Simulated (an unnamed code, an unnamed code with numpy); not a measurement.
# Electron–phonon renormalisation of the gap of AlAs, part 4 of 5

Aim: by how much do lattice vibrations shift the gap of AlAs at 0 K and on heating?

unnamed code; DFT PBE, scalar-relativistic, plane waves, PAW.

So far. Step 12 (Thermal line, sign -1): The run ends at a pressure of 2.83 GPa.

## Step 14: Phonons, k-mesh 9×9×9, q mesh 3×3×3

This step: DFT PBE, scalar-relativistic, plane waves, PAW (unnamed code).

System of this step: AlAs. The structure is cubic, space group F-43m (No. 216). Conventional cell: a = 5.661 Å, b = 5.661 Å, c = 5.661 Å, α = 90.00°, β = 90.00°, γ = 90.00°. Al has 4 As at 2.45 Å nearest. Nearest to As lie 4 Al at 2.45 Å. Farther neighbours are not listed.

Contents of input.yaml:

```yaml
crystal:
  lattice:
    - [0.0, 2.8304, 2.8304]
    - [2.8304, 0.0, 2.8304]
    - [2.8304, 2.8304, 0.0]
  atoms:
    - { symbol: Al, position: [0.0, 0.0, 0.0] }
    - { symbol: As, position: [0.75, 0.75, 0.75] }
kpoints:
  mp_grid: { grid: [9, 9, 9] }
hamiltonian:
  xc: pbe
scf:
  occupations: { method: fixed }
output:
  eigenvalues: true
phonons:
  method: dfpt
  qmesh: [3, 3, 3]
  temperatures: { t_max: 1000, t_step: 50 }
  qpath:
    path:
      - [[0.0, 0.0, 0.0], [-0.5, -0.5, 0.0], [-0.375, -0.375, 0.25]]
      - [[-0.375, 0.0, 0.375], [0.0, 0.0, 0.0], [0.0, 0.0, 0.5], [-0.5, -0.25, 0.25], [-0.5, -0.5, 0.0]]
    npoints: 10
```

Command:

```console
$ dft run input.yaml --threads 8 --pin off --max-ram 16384MiB --backend cpu --events-out ev --progress --plain --runs-dir out
```

Numbers of over 12 decimals in the logs are rounded to 6 here.

The program printed:

```text
[...]
Crystal: 2 atoms, lattice volume = 45.350 Å³
Basis set: ecut = 420 eV, 893 PW (Γ), exchange–correlation on 54×54×54 points (8 copies of the dense FFT grid, shifted against one another)
Bands: 13, of which v1, the nominal top of the filled ones, is band 9 counted from 1 (8 counted from 0)
Symmetry: 24 space group operations
k-points: 35 of 729 (time reversal used)
[...]
optical modes at Γ + LO–TO along q̂ = [0.0000, 1.0000, 0.0000]:
      ω (cm⁻¹)  modes    IR ((D/Å)²/amu)
        359.87      2            10.6130
        395.46      1             5.3065
  optical modes at Γ + LO–TO along q̂ = [0.0000, 0.0000, 1.0000]:
      ω (cm⁻¹)  modes    IR ((D/Å)²/amu)
        359.87      2            10.6130
        395.46      1             5.3065
--- Phonons (arbitrary-q DFPT): 4 irreducible q on the 3×3×3 mesh ---
[...]
interpolated dispersion: 63 rows × 6 modes
[...]
[key lines of the parts left out:]
SCF converged after 7 iterations
Free energy (F): -5394.602568 eV
Fermi energy:    6.366445 eV
```

Run time: 26 s. Hardware: 8 threads of Arm Neoverse V2, shared host; peak memory 0.93 GiB; 3.2 min of CPU time.

## Step 15: Reference at rest, 54 atoms

System of this step: AlAs. The cell holds 54 atoms: 27 Al and 27 As. Cell: a = 12.008 Å, b = 12.008 Å, c = 12.008 Å, α = 60.0°, β = 60.0°, γ = 60.0°. It derives from AlAs, repeated 3×3×3.

Contents of input.yaml:

```yaml
crystal:
  lattice:
    - [0.0, 8.4912, 8.4912]
    - [8.4912, 0.0, 8.4912]
    - [8.4912, 8.4912, 0.0]
  atoms:
    - { symbol: Al, position: [0.0, 0.0, 0.0] }
    - { symbol: Al, position: [0.3333333333, 0.0, 0.0] }
    - { symbol: Al, position: [0.6666666667, 0.0, 0.0] }
    - { symbol: Al, position: [0.0, 0.3333333333, 0.0] }
    - { symbol: Al, position: [0.3333333333, 0.3333333333, 0.0] }
    - { symbol: Al, position: [0.6666666667, 0.3333333333, 0.0] }
    - { symbol: Al, position: [0.0, 0.6666666667, 0.0] }
    - { symbol: Al, position: [0.3333333333, 0.6666666667, 0.0] }
    - { symbol: Al, position: [0.6666666667, 0.6666666667, 0.0] }
    - { symbol: Al, position: [0.0, 0.0, 0.3333333333] }
    - { symbol: Al, position: [0.3333333333, 0.0, 0.3333333333] }
    - { symbol: Al, position: [0.6666666667, 0.0, 0.3333333333] }
    - { symbol: Al, position: [0.0, 0.3333333333, 0.3333333333] }
    - { symbol: Al, position: [0.3333333333, 0.3333333333, 0.3333333333] }
    - { symbol: Al, position: [0.6666666667, 0.3333333333, 0.3333333333] }
    - { symbol: Al, position: [0.0, 0.6666666667, 0.3333333333] }
    - { symbol: Al, position: [0.3333333333, 0.6666666667, 0.3333333333] }
    - { symbol: Al, position: [0.6666666667, 0.6666666667, 0.3333333333] }
    - { symbol: Al, position: [0.0, 0.0, 0.6666666667] }
    - { symbol: Al, position: [0.3333333333, 0.0, 0.6666666667] }
    - { symbol: Al, position: [0.6666666667, 0.0, 0.6666666667] }
    - { symbol: Al, position: [0.0, 0.3333333333, 0.6666666667] }
    - { symbol: Al, position: [0.3333333333, 0.3333333333, 0.6666666667] }
    - { symbol: Al, position: [0.6666666667, 0.3333333333, 0.6666666667] }
    - { symbol: Al, position: [0.0, 0.6666666667, 0.6666666667] }
    - { symbol: Al, position: [0.3333333333, 0.6666666667, 0.6666666667] }
    - { symbol: Al, position: [0.6666666667, 0.6666666667, 0.6666666667] }
    - { symbol: As, position: [0.25, 0.25, 0.25] }
    - { symbol: As, position: [0.5833333333, 0.25, 0.25] }
    - { symbol: As, position: [0.9166666667, 0.25, 0.25] }
    - { symbol: As, position: [0.25, 0.5833333333, 0.25] }
    - { symbol: As, position: [0.5833333333, 0.5833333333, 0.25] }
    - { symbol: As, position: [0.9166666667, 0.5833333333, 0.25] }
    - { symbol: As, position: [0.25, 0.9166666667, 0.25] }
    - { symbol: As, position: [0.5833333333, 0.9166666667, 0.25] }
    - { symbol: As, position: [0.9166666667, 0.9166666667, 0.25] }
    - { symbol: As, position: [0.25, 0.25, 0.5833333333] }
    - { symbol: As, position: [0.5833333333, 0.25, 0.5833333333] }
    - { symbol: As, position: [0.9166666667, 0.25, 0.5833333333] }
    - { symbol: As, position: [0.25, 0.5833333333, 0.5833333333] }
    - { symbol: As, position: [0.5833333333, 0.5833333333, 0.5833333333] }
    - { symbol: As, position: [0.9166666667, 0.5833333333, 0.5833333333] }
    - { symbol: As, position: [0.25, 0.9166666667, 0.5833333333] }
    - { symbol: As, position: [0.5833333333, 0.9166666667, 0.5833333333] }
    - { symbol: As, position: [0.9166666667, 0.9166666667, 0.5833333333] }
    - { symbol: As, position: [0.25, 0.25, 0.9166666667] }
    - { symbol: As, position: [0.5833333333, 0.25, 0.9166666667] }
    - { symbol: As, position: [0.9166666667, 0.25, 0.9166666667] }
    - { symbol: As, position: [0.25, 0.5833333333, 0.9166666667] }
    - { symbol: As, position: [0.5833333333, 0.5833333333, 0.9166666667] }
    - { symbol: As, position: [0.9166666667, 0.5833333333, 0.9166666667] }
    - { symbol: As, position: [0.25, 0.9166666667, 0.9166666667] }
    - { symbol: As, position: [0.5833333333, 0.9166666667, 0.9166666667] }
    - { symbol: As, position: [0.9166666667, 0.9166666667, 0.9166666667] }
kpoints:
  mp_grid: { grid: [2, 2, 2] }
hamiltonian:
  xc: pbe
scf:
  occupations: { method: gaussian, width: 0.01 }
  n_extra_bands: 13
output:
  stress: true
  eigenvalues: true
  eigenstates:
    kpoints: [[0.0, 0.0, 0.0], [0.0, 0.5, 0.5], [0.5, 0.0, 0.5], [0.5, 0.5, 0.0]]
```

The program printed:

```text
[...]
Crystal: 54 atoms, lattice volume = 1224.439 Å³
Basis set: ecut = 420 eV, 23973 PW (Γ)
Bands: 256, of which v1, the nominal top of the filled ones, is band 243 counted from 1 (242 counted from 0)
Symmetry: 648 space group operations
[...]
k-points: 3 of 8
[...]
0.000000       2.604238      -0.000000
       -0.000000      -0.000000       2.604238
  P = ⅓ Tr σ = 2.6042 GPa (26.042 kbar)
--- Band table (eV) ---
  k-point 0: bands = [... 239 lower, 5.7115, 6.3722, 6.3722, 6.3722, 8.3726, 8.3726, 8.3726, 8.3726, ... 9 higher]
  k-point 1: bands = [... 239 lower, 6.1104, 6.1104, 6.1104, 6.1104, 8.4705, 8.4705, 8.4705, 8.4705, ... 9 higher]
  k-point 2: bands = [... 239 lower, 6.0333, 6.0333, 6.0333, 6.0333, 7.8138, 8.6734, 9.3446, 9.3446, ... 9 higher]
[key lines of the parts left out:]
SCF converged after 7 iterations
Free energy (F): -145653.963365 eV
Fermi energy:    7.092998 eV
```

The job ended after 44 s (8 threads; peak memory 7.2 GiB).

From the run's Fermi level; bands 1 to 243 are filled. Levels at the listed points:

| k1 | k2 | k3 | band 241 (eV) | band 242 (eV) | band 243 (eV) | band 244 (eV) | band 245 (eV) | band 246 (eV) |
| --- | --- | --- | --- | --- | --- | --- | --- | --- |
| 0 | 0 | 0 | -0.7208 | -0.7208 | -0.7208 | 1.28 | 1.28 | 1.28 |
| 0 | 0.5 | 0.5 | -1.06 | -1.06 | -1.06 | 0.7208 | 1.58 | 2.252 |
| 0.5 | 0 | 0.5 | -1.06 | -1.06 | -1.06 | 0.7208 | 1.58 | 2.252 |
| 0.5 | 0.5 | 0 | -1.06 | -1.06 | -1.06 | 0.7208 | 1.58 | 2.252 |

The run ends at a pressure of 2.60 GPa.

## Step 16: The gap's renormalisation, supercell 3×3×3, supercell k mesh 2×2×2

This step: DFT PBE, scalar-relativistic, plane waves, PAW (unnamed code with numpy post-processing).

This step gave:

- atoms: 54
- zero point renormalisation: -49 meV
- Fröhlich term left out: -19.6 meV at 0 K: isotropic Froehlich term of the waves longer than the supercell, not in the shifts above

Fixed cell; edges from the mean electrostatic potential; means over the degenerate sets; no Froehlich term for waves longer than the supercell. Renormalisation, by row:

| T (K) | pairs of lines | gap shift (meV) | standard error (meV) | valence edge (meV) | conduction edge (meV) | potential energy (meV/atom) | harmonic value (meV/atom) | pressure change (GPa) |
| --- | --- | --- | --- | --- | --- | --- | --- | --- |
| 0 | 4 | -49 | 1.6 | 27.4 | -21.6 | 21.97 | 21.92 | 0.21 |
| 300 | 4 | -101.2 | 4.4 | 51.7 | -49.4 | 42.9 | 43.09 | 0.16 |
| 600 | 4 | -185.5 | 8.1 | 93 | -92.5 | 77.88 | 78.71 | 0.23 |

## Step 17: Another volume, V/V0 0.985

A slightly different volume, for the modes' and the gap's change with it.

This step: DFT PBE, scalar-relativistic, plane waves, PAW (unnamed code).

System of this step: AlAs. Symmetry: F-43m, No. 216, cubic system. The conventional cell has a = 5.632 Å, b = 5.632 Å, c = 5.632 Å, α = 90.00°, β = 90.00°, γ = 90.00°. Nearest to Al lie 4 As at 2.44 Å. Nearest to As lie 4 Al at 2.44 Å. Farther neighbours are not listed.

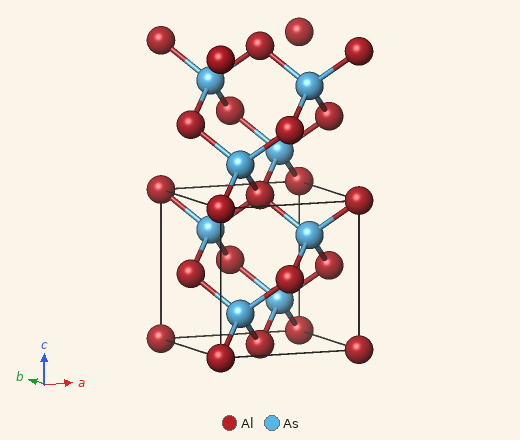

The cell of this step (aluminium red, arsenic blue). Bonds to atoms that aren't drawn are left out. 1×1×2 conventional cells are drawn. Some periodic images of atoms are drawn too.

Contents of input.yaml:

```yaml
crystal:
  lattice:
    - [0.0, 2.8161766444, 2.8161766444]
    - [2.8161766444, 0.0, 2.8161766444]
    - [2.8161766444, 2.8161766444, 0.0]
  atoms:
    - { symbol: Al, position: [0.0, 0.0, 0.0] }
    - { symbol: As, position: [0.75, 0.75, 0.75] }
kpoints:
  mp_grid: { grid: [9, 9, 9] }
hamiltonian:
  xc: pbe
scf:
  occupations: { method: fixed }
output:
  forces: true
  stress: true
  eigenvalues: true
```

The program printed:

```text
[...]
Crystal: 2 atoms, lattice volume = 44.669 Å³
Basis set: ecut = 420 eV, 893 PW (Γ), exchange–correlation on 54×54×54 points (8 copies of the dense FFT grid, shifted against one another)
Bands: 13, of which v1, the nominal top of the filled ones, is band 9 counted from 1 (8 counted from 0)
Symmetry: 24 space group operations
[...]
k-points: 35 of 729 (time reversal used)
[...]
SCF iter   1: F=—  HF=-5394.589821 eV  |F-HF|=—  |Δ(HF+E_count)|=         —  Δρ=1.62e-3  dr2=2.13e-3  ethr=1.77e-3  ⟨swp⟩=4.8  Hψ=2352  notcnv=0  defer=62
[...]
SCF iter   6: F=-5394.589034 eV  HF=-5394.589034 eV  |F-HF|=7.06e-10  |Δ(HF+E_count)|=   2.12e-8  Δρ=1.27e-6  dr2=4.35e-10  ethr=7.33e-11  ⟨swp⟩=4.7  Hψ=2328  notcnv=0
SCF 1 converged in 6 iterations: F = -5394.589034 eV  dr2 = 4.35e-10
[...]
SCF converged after 6 iterations
Free energy (F): -5394.589034 eV
[...]
Internal energy: -5394.589034 eV  (E = F + TS)
E sigma→0 (E₀):  -5394.589034 eV
Fermi energy:    6.533180 eV
[...]
--- Stress (GPa, compression-positive) ---
        3.804457      -0.000000      -0.000000
       -0.000000       3.804457       0.000000
       -0.000000       0.000000       3.804457
  P = ⅓ Tr σ = 3.8045 GPa (38.045 kbar)
--- Band table (eV; the first three rows and the last of 35) ---
  k-point 0: bands = [... 5 lower, -5.4158, 6.5332, 6.5332, 6.5332, 8.7076, 10.8636, 10.8636, 10.8636]
  k-point 1: bands = [... 5 lower, -5.2924, 5.3302, 6.4016, 6.4016, 9.3822, 11.0973, 11.0973, 11.1631]
  k-point 2: bands = [... 5 lower, -4.9428, 3.5486, 6.1216, 6.1216, 9.3104, 11.4549, 11.4549, 12.6485]
  k-point 34: bands = [... 5 lower, -3.4240, 1.4303, 3.2599, 3.9344, 10.6576, 11.8242, 12.0421, 13.7928]
```

Run time: 0.39 s. Hardware: 8 threads; peak memory 0.33 GiB.

This step gave:

```yaml
free_energy: -5394.5890 eV
pressure: 3.804 GPa
energy_per_atom: -2697.2945 eV
volume_per_atom: 22.33 Å³/atom
gap_on_the_ground_state_mesh: 1.488 eV
direct_gap_on_the_ground_state_mesh: 2.174 eV
```

The run ends at a pressure of 3.80 GPa.

## Step 18: Band edges at this volume, V/V0 0.985

input.yaml, the sections that differ from step 17:

```yaml
scf:
  occupations: { method: gaussian, width: 0.01 }
  n_extra_bands: 8
output:
  eigenvalues: true
  eigenstates: { kpoints: [[0.0, 0.0, 0.0], [0.0, 0.5, 0.5]] }
checkpoint:
  read: start.run
  write: ck
  compress: false
  write_wavefunctions: false
  write_every: 100000
# crystal, kpoints, hamiltonian: as in step 17
```

The program printed:

```text
[...]
Crystal: 2 atoms, lattice volume = 44.669 Å³
Basis set: ecut = 420 eV, 893 PW (Γ)
Bands: 17, of which v1, the nominal top of the filled ones, is band 9 counted from 1 (8 counted from 0)
Symmetry: 24 space group operations
[...]
k-points: 35 of 729 (time reversal used)
[...]
SCF iter   2: F=-5394.589081 eV  HF=-5394.589081 eV  |F-HF|=2.70e-10  |Δ(HF+E_count)|=   1.64e-8  Δρ=1.35e-6  dr2=4.38e-10  ethr=4.56e-12  ⟨swp⟩=3.9  Hψ=1787  notcnv=0
SCF 1 converged in 2 iterations: F = -5394.589081 eV  dr2 = 4.38e-10
[...]
SCF converged after 2 iterations
Free energy (F): -5394.589081 eV
[...]
Internal energy: -5394.589081 eV  (E = F + TS)
E sigma→0 (E₀):  -5394.589081 eV
Fermi energy:    7.277227 eV
[...]
--- Band table (eV; the first three rows and the last of 35) ---
  k-point 0: bands = [... 5 lower, -5.4158, 6.5332, 6.5332, 6.5332, 8.7077, 10.8636, 10.8636, 10.8636, ... 4 higher]
  k-point 1: bands = [... 5 lower, -5.2924, 5.3301, 6.4016, 6.4016, 9.3822, 11.0973, 11.0973, 11.1631, ... 4 higher]
  k-point 2: bands = [... 5 lower, -4.9428, 3.5486, 6.1216, 6.1216, 9.3104, 11.4549, 11.4549, 12.6485, ... 4 higher]
  k-point 34: bands = [... 5 lower, -3.4240, 1.4303, 3.2599, 3.9344, 10.6576, 11.8242, 12.0421, 13.7928, ... 4 higher]
```

Elapsed: 0.45 s, on 8 threads; peak memory 0.34 GiB.

This step gave:

* free energy: -5394.5891 eV
* direct gap on the ground-state mesh: 2.175 eV

From the run's Fermi level; bands 1 to 9 are filled. Levels at the listed points:

| k1 | k2 | k3 | band 7 (eV) | band 8 (eV) | band 9 (eV) | band 10 (eV) | band 11 (eV) | band 12 (eV) |
| --- | --- | --- | --- | --- | --- | --- | --- | --- |
| 0 | 0 | 0 | -0.7441 | -0.7441 | -0.7441 | 1.43 | 3.586 | 3.586 |
| 0 | 0.5 | 0.5 | -6.215 | -2.943 | -2.943 | 0.6748 | 1.561 | 9.701 |

## Step 19: Phonons, k-mesh 9×9×9, q mesh 3×3×3 (run 2)

input.yaml, the sections that differ from step 18:

```yaml
scf:
  occupations: { method: fixed }
output:
  eigenvalues: true
phonons:
  method: dfpt
  qmesh: [3, 3, 3]
  temperatures: { t_max: 1000, t_step: 50 }
  qpath:
    path:
      - [[0.0, 0.0, 0.0], [-0.5, -0.5, 0.0], [-0.375, -0.375, 0.25]]
      - [[-0.375, 0.0, 0.375], [0.0, 0.0, 0.0], [0.0, 0.0, 0.5], [-0.5, -0.25, 0.25], [-0.5, -0.5, 0.0]]
    npoints: 10
# crystal, kpoints, hamiltonian: as in step 18
# checkpoint: removed
```

The program printed:

```text
[...]
Crystal: 2 atoms, lattice volume = 44.669 Å³
Basis set: ecut = 420 eV, 893 PW (Γ), exchange–correlation on 54×54×54 points (8 copies of the dense FFT grid, shifted against one another)
Bands: 13, of which v1, the nominal top of the filled ones, is band 9 counted from 1 (8 counted from 0)
Symmetry: 24 space group operations
k-points: 35 of 729 (time reversal used)
[...]
optical modes at Γ + LO–TO along q̂ = [0.0000, 1.0000, 0.0000]:
      ω (cm⁻¹)  modes    IR ((D/Å)²/amu)
        366.13      2            10.5067
        401.62      1             5.2534
  optical modes at Γ + LO–TO along q̂ = [0.0000, 0.0000, 1.0000]:
      ω (cm⁻¹)  modes    IR ((D/Å)²/amu)
        366.13      2            10.5067
        401.62      1             5.2534
--- Phonons (arbitrary-q DFPT): 4 irreducible q on the 3×3×3 mesh ---
[...]
interpolated dispersion: 63 rows × 6 modes
[...]
[key lines of the parts left out:]
SCF converged after 8 iterations
Free energy (F): -5394.589034 eV
Fermi energy:    6.533177 eV
```

Elapsed: 26 s, on 8 threads; peak memory 0.94 GiB.

LO-TO term included. The phonon branches at the labelled points (cm⁻¹):

| point | branch 1 | branch 2 | branch 3 | branch 4 | branch 5 | branch 6 |
| --- | --- | --- | --- | --- | --- | --- |
| Γ | 0 | 0 | 0 | 366 | 366 | 402 |
| X | 90 | 90 | 222 | 334 | 334 | 388 |
| U | 92 | 127 | 206 | 336 | 341 | 372 |
| jump to K | 92 | 127 | 206 | 336 | 341 | 372 |
| Γ | 0 | 0 | 0 | 366 | 366 | 402 |
| L | 70 | 70 | 214 | 353 | 353 | 370 |
| W | 113 | 119 | 202 | 335 | 352 | 359 |
| X | 90 | 90 | 222 | 334 | 334 | 388 |

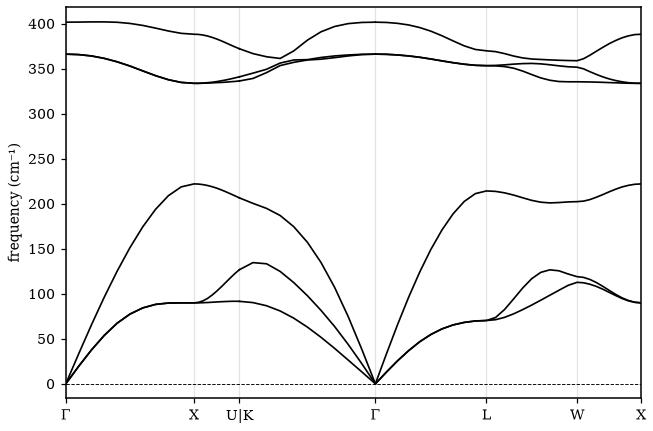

Phonon branches along the path.

On this path the spectrum ends at 402 cm⁻¹ (between Γ and X). No branch goes imaginary on this path.

[end of part 4 of 5]

[Launcher and loader lines and one remark on files are left out of these logs.]

[Logs are printed without paths, hosts, clocks, repeated set-up lines and the standing remarks that a program may print on its own settings, such as how far it seeks lower states.]

[Hosts, paths, dates, database ids (printed as entryN), source tags and the programs' standing remarks are cut or masked in the printed files.]
